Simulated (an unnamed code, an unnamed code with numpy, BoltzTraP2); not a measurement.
# AcClO: band edges, effective masses and transport, part 3 of 4

Aim: where do the bands of AcClO have their extrema, how heavy are electrons and holes, and what Seebeck coefficient follows?

unnamed code; DFT LDA, scalar-relativistic, plane waves, PAW.

So far, gap on the ground-state mesh (eV): step 2 (a first look on a coarse mesh) 4.06; step 3 (relaxing the atoms, k-mesh 6×6×4, smearing width 0.02 eV) 4.33; step 7 (k-mesh 6×6×4, smearing width 0.01 eV, other band count) 4.33.

The database entry behind the starting cell is an old determination (1949), so it need not match the best structure at ambient conditions.

## 8. Boltzmann transport at constant relaxation time

Boltzmann transport with one relaxation time: doping only moves the chemical potential, and τ drops out of the Seebeck and Hall coefficients.

This step: DFT LDA, scalar-relativistic, plane waves, PAW (unnamed code with numpy post-processing).

This step gave:

* hole density-of-states mass at 300 K: 12.9 m_e, all valleys
* electron density-of-states mass at 300 K: 0.458 m_e, all valleys; rough where light
* gap used: 4.315 eV

Rigid bands, constant relaxation time; rows that the mesh does not resolve are left out; y agrees with x. Transport, by row, the first 40 of 47 rows:

```
T (K)  doping (cm^-3, + holes)  mu - E_VBM (eV)  S x (uV/K)  S z (uV/K)  sigma/tau x (1/(Ω m s))  sigma/tau z (1/(Ω m s))  kappa_e/tau x (W/(m K s))  kappa_e/tau z (W/(m K s))  S² sigma/tau x (W/(m K² s))  S² sigma/tau z (W/(m K² s))  R_H, B along z (cm³/C)  Lorenz number (1e-8 V²/K²)  conductivity mass (m_e)  minority/majority carriers  mean S with tau ~ 1/DOS (uV/K)
  200                 -1.00e21            4.907       -20.5       -14.4                  5.46e19                  3.94e19                    2.75e14                    1.87e14                      2.29e10                       8.21e9                -0.00645                        2.48                    0.568                   1.40e-124                           -11.6
  200                 -3.00e20            4.601       -26.5         -32                  1.61e19                  9.39e18                    7.68e13                    4.59e13                      1.13e10                       9.59e9                 -0.0207                         2.4                    0.609                   2.40e-116                           -16.8
  200                 -1.00e20            4.464       -50.4       -49.8                  5.80e18                  3.03e18                    2.75e13                    1.48e13                      1.47e10                       7.50e9                 -0.0624                        2.38                    0.578                   2.00e-112                           -27.5
  200                 -3.00e19            4.385       -95.3       -86.1                  1.91e18                  1.09e18                    8.46e12                    4.78e12                      1.73e10                       8.10e9                  -0.208                        2.21                    0.517                   6.50e-110                           -52.1
  200                 -3.00e18            4.314        -249      -240.1                  2.06e17                  1.30e17                    8.03e11                    4.72e11                      1.28e10                       7.49e9                   -2.08                        1.92                    0.468                   4.10e-107                          -193.9
  200                 -1.00e18            4.292      -339.1      -330.5                  6.92e16                  4.40e16                    2.65e11                    1.56e11                       7.96e9                       4.81e9                   -6.24                        1.88                    0.464                   4.30e-106                          -282.5
  200                 -1.00e17            4.251      -535.3      -526.9                  6.95e15                  4.43e15                    2.64e10                    1.56e10                       1.99e9                       1.23e9                   -62.4                        1.87                    0.461                   4.60e-104                          -478.2
  200                  1.00e17           0.1503       958.7         947                  2.09e15                  5.02e14                     5.94e9                     1.43e9                       1.92e9                       4.50e8                    38.3                        1.42                     1.81                   4.70e-104                           896.4
  200                  1.00e18           0.1106       760.3       748.6                  2.09e16                  5.02e15                    5.94e10                    1.43e10                      1.21e10                       2.81e9                    3.83                        1.42                     1.81                   4.70e-106                             698
  200                  3.00e18           0.0917       665.6         654                  6.26e16                  1.51e16                    1.78e11                    4.29e10                      2.78e10                       6.44e9                    1.28                        1.42                     1.81                   5.20e-107                           603.5
  200                  1.00e19           0.0709         562       550.4                  2.09e17                  5.01e16                    5.93e11                    1.43e11                      6.59e10                      1.52e10                   0.383                        1.42                     1.81                   4.60e-108                           500.4
  200                  3.00e19           0.0518       467.6       456.1                  6.25e17                  1.50e17                    1.77e12                    4.27e11                      1.37e11                      3.12e10                   0.127                        1.42                     1.81                   5.10e-109                           407.3
  200                  1.00e20           0.0305       364.8       353.8                  2.07e18                  4.94e17                    5.87e12                    1.41e12                      2.75e11                      6.18e10                   0.038                        1.42                     1.83                   4.40e-110                           308.9
  200                  3.00e20             0.01       272.4       262.6                  6.10e18                  1.44e18                    1.73e13                    4.12e12                      4.53e11                      9.90e10                  0.0125                        1.42                     1.86                   4.50e-111                           227.3
  200                  1.00e21          -0.0161       173.6       166.9                  1.93e19                  4.41e18                    5.65e13                    1.30e13                      5.82e11                      1.23e11                 0.00363                        1.46                     1.97                   3.00e-112                             154
  300                 -1.00e21            4.906       -25.7       -23.8                  5.53e19                  3.91e19                    4.05e14                    2.80e14                      3.66e10                      2.22e10                -0.00637                        2.43                    0.565                    4.40e-83                           -15.2
  300                 -3.00e20            4.599         -40       -48.5                  1.61e19                  9.46e18                    1.15e14                    6.87e13                      2.57e10                      2.23e10                 -0.0207                        2.39                     0.61                    2.10e-77                           -26.3
  300                 -1.00e20            4.461       -74.1         -75                  5.78e18                  3.05e18                    3.95e13                    2.21e13                      3.18e10                      1.72e10                 -0.0623                        2.31                    0.579                    1.30e-74                           -43.4
  300                 -3.00e19            4.378      -133.9      -125.2                  1.88e18                  1.05e18                    1.19e13                    6.77e12                      3.36e10                      1.65e10                  -0.208                        2.12                    0.528                    1.10e-72                           -82.8
  300                 -1.00e19            4.332      -208.8      -198.1                  6.50e17                  3.84e17                    3.91e12                    2.23e12                      2.83e10                      1.51e10                  -0.625                        1.99                    0.502                    2.00e-71                          -150.4
  300                 -3.00e18            4.293      -304.2      -293.4                  1.98e17                  1.20e17                    1.16e12                    6.63e11                      1.84e10                      1.03e10                   -2.09                        1.92                    0.491                    2.90e-70                          -243.2
  300                 -1.00e18            4.263      -396.3      -385.5                  6.65e16                  4.04e16                    3.84e11                    2.20e11                      1.04e10                       6.00e9                   -6.26                         1.9                    0.488                    2.90e-69                          -334.5
  300                 -1.00e17            4.202      -593.6      -582.7                  6.67e15                  4.06e15                    3.83e10                    2.20e10                       2.35e9                       1.38e9                   -62.6                        1.89                    0.486                    3.00e-67                          -531.4
  300                  1.00e17            0.242       995.3       987.1                  1.87e15                  4.29e14                     6.88e9                     1.55e9                       1.85e9                       4.18e8                    36.8                        1.23                     2.03                    3.00e-67                           970.8
  300                  1.00e18           0.1825       796.9       788.7                  1.87e16                  4.29e15                    6.88e10                    1.55e10                      1.19e10                       2.67e9                    3.68                        1.23                     2.03                    3.00e-69                           772.4
  300                  3.00e18            0.154       702.2       694.1                  5.60e16                  1.29e16                    2.06e11                    4.66e10                      2.76e10                       6.20e9                    1.23                        1.23                     2.03                    3.30e-70                           677.8
  300                  1.00e19           0.1229       598.5       590.3                  1.87e17                  4.28e16                    6.87e11                    1.55e11                      6.68e10                      1.49e10                   0.368                        1.23                     2.03                    3.00e-71                           574.2
  300                  3.00e19           0.0943       503.9       495.8                  5.59e17                  1.28e17                    2.06e12                    4.65e11                      1.42e11                      3.15e10                   0.123                        1.23                     2.03                    3.30e-72                           480.1
  300                  1.00e20           0.0627       400.3       392.4                  1.86e18                  4.25e17                    6.87e12                    1.55e12                      2.98e11                      6.55e10                  0.0367                        1.23                     2.04                    2.90e-73                           378.4
  300                  3.00e20           0.0329       306.1       298.6                  5.51e18                  1.25e18                    2.06e13                    4.61e12                      5.16e11                      1.12e11                  0.0121                        1.24                     2.07                    3.00e-74                           288.9
  300                  1.00e21          -0.0033       203.5       197.2                  1.77e19                  3.97e18                    6.90e13                    1.52e13                      7.33e11                      1.54e11                 0.00356                         1.3                     2.15                    2.20e-75                           198.8
  400                 -1.00e21            4.905       -32.2       -31.5                  5.55e19                  3.90e19                    5.36e14                    3.68e14                      5.76e10                      3.87e10                -0.00636                         2.4                    0.564                    2.70e-62                           -18.7
  400                 -3.00e20            4.598       -53.1       -63.4                  1.61e19                  9.55e18                    1.51e14                    9.16e13                      4.54e10                      3.85e10                 -0.0208                        2.36                    0.608                    6.80e-58                           -35.6
  400                 -1.00e20            4.457       -96.1       -99.1                  5.74e18                  3.07e18                    5.07e13                    2.94e13                      5.31e10                      3.02e10                 -0.0623                        2.24                    0.581                    1.20e-55                           -59.7
  400                 -3.00e19            4.369      -166.2      -159.6                  1.84e18                  1.02e18                    1.52e13                    8.82e12                      5.08e10                      2.61e10                  -0.208                        2.08                    0.539                    5.20e-54                            -111
  400                 -1.00e19            4.315        -247      -237.8                  6.32e17                  3.64e17                    5.01e12                    2.91e12                      3.86e10                      2.06e10                  -0.626                        1.98                    0.519                    7.40e-53                          -185.5
  400                 -3.00e18            4.268      -345.2      -335.3                  1.92e17                  1.12e17                    1.49e12                    8.68e11                      2.29e10                      1.26e10                   -2.09                        1.94                    0.511                    9.70e-52                          -281.4
  400                 -1.00e18            4.228      -438.2      -428.1                  6.43e16                  3.77e16                    4.97e11                    2.89e11                      1.23e10                       6.91e9                   -6.26                        1.93                    0.508                    9.20e-51                          -373.8
  400                 -1.00e17            4.148      -635.8      -625.6                  6.44e15                  3.79e15                    4.96e10                    2.88e10                       2.60e9                       1.48e9                   -62.6                        1.92                    0.507                    9.40e-49                          -571.1
  400                  1.00e17           0.3365        1017        1010                  1.72e15                  3.86e14                     7.83e9                     1.76e9                       1.78e9                       3.94e8                    35.5                        1.14                     2.21                    9.50e-49                            1009
```

Mean of the diagonal. The Seebeck coefficient by p-type doping:

```
p-type doping (cm^-3)  200 K (μV/K)  300 K (μV/K)  400 K (μV/K)
               1.0e17           955           993          1015
               1.0e18           756           794           816
               3.0e18           662           700           722
               1.0e19           558           596           618
               3.0e19           464           501           523
               1.0e20           361           398           420
               3.0e20           269           304           325
               1.0e21           171           201           221
```

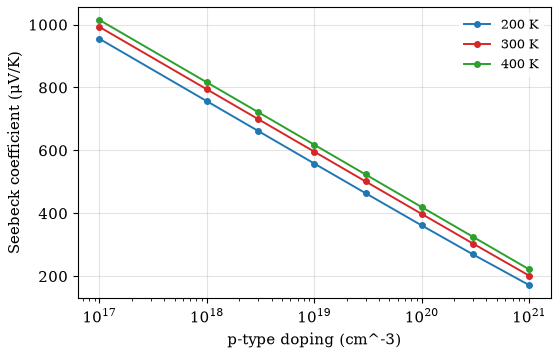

Seebeck coefficient, plotted against p-type doping.

The density of states has structure finer than the step of the table below, so its rows give means over 0.25 eV, whole bins alone (the curve runs from -1.5 to 5.78 eV). Peaks (eV: height): -1.420: 7.65, -0.940: 16.2, -0.740: 10.5, -0.620: 10.5, -0.460: 11.3, -0.180: 9.62, -0.060: 11.1.

Table of density of states by energy, zero at the valence-band maximum; means over each step:

```
energy (eV)  density of states (states/eV/cell)
      -1.25                                7.33
      -1.00                                11.7
      -0.75                                8.64
      -0.50                                9.45
      -0.25                                7.50
       0.00                                3.97
       0.25                                   0
       0.50                                   0
       0.75                                   0
       1.00                                   0
       1.25                                   0
       1.50                                   0
       1.75                                   0
       2.00                                   0
       2.25                                   0
       2.50                                   0
       2.75                                   0
       3.00                                   0
       3.25                                   0
       3.50                                   0
       3.75                                   0
       4.00                                   0
       4.25                              0.0114
       4.50                               0.164
       4.75                               0.288
       5.00                               0.425
       5.25                               0.638
       5.50                                1.99
```

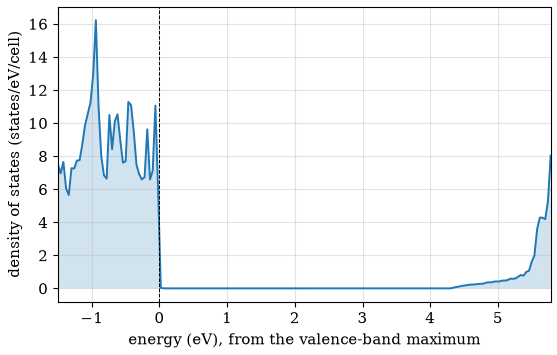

Density of states against energy.

Settings: bands on 10×10×6 points, 578 star functions (5 a point), sums on 63×63×40; no shift of the gap.

The thermal density-of-states mass of electrons, 0.46 mₑ, differs from 0.54 mₑ from the curvature and the valley count: the parabola holds only over less than kT, as along a flat, narrow band, or the sum near the edge is coarse.

Measured cost of this study's runs, whether or not they are used above (unnamed code, LDA, AcClO, 6 atoms, cutoff 590 eV), all on 4 threads of Arm Neoverse V2, shared host:

| run | k-mesh | dense mesh | runs | wall time |
| --- | --- | --- | --- | --- |
| SCF | 4×4×4 | – | 1 | 2.9 s |
| relaxation of atoms | 6×6×4 | – | 1 | 23 s |
| SCF, dense-mesh levels and bands, from a saved state | 6×6×4 | 10×10×6 | 1 | 15 s |
| SCF and states at listed k-points, from a saved state | 6×6×4 | – | 3 | 6.6 to 18 s each |

Each time is that of one step. Some steps read the files of earlier runs, which need not all be listed here.

(Continued in part 4 of 4.)

[Launcher and loader lines and one remark on files are left out of these logs.]

[Logs are printed without paths, hosts, clocks, repeated set-up lines and the standing remarks that a program may print on its own settings, such as how far it seeks lower states.]

[Hosts, paths, dates, database ids (printed as entryN), source tags and the programs' standing remarks are cut or masked in the printed files.]
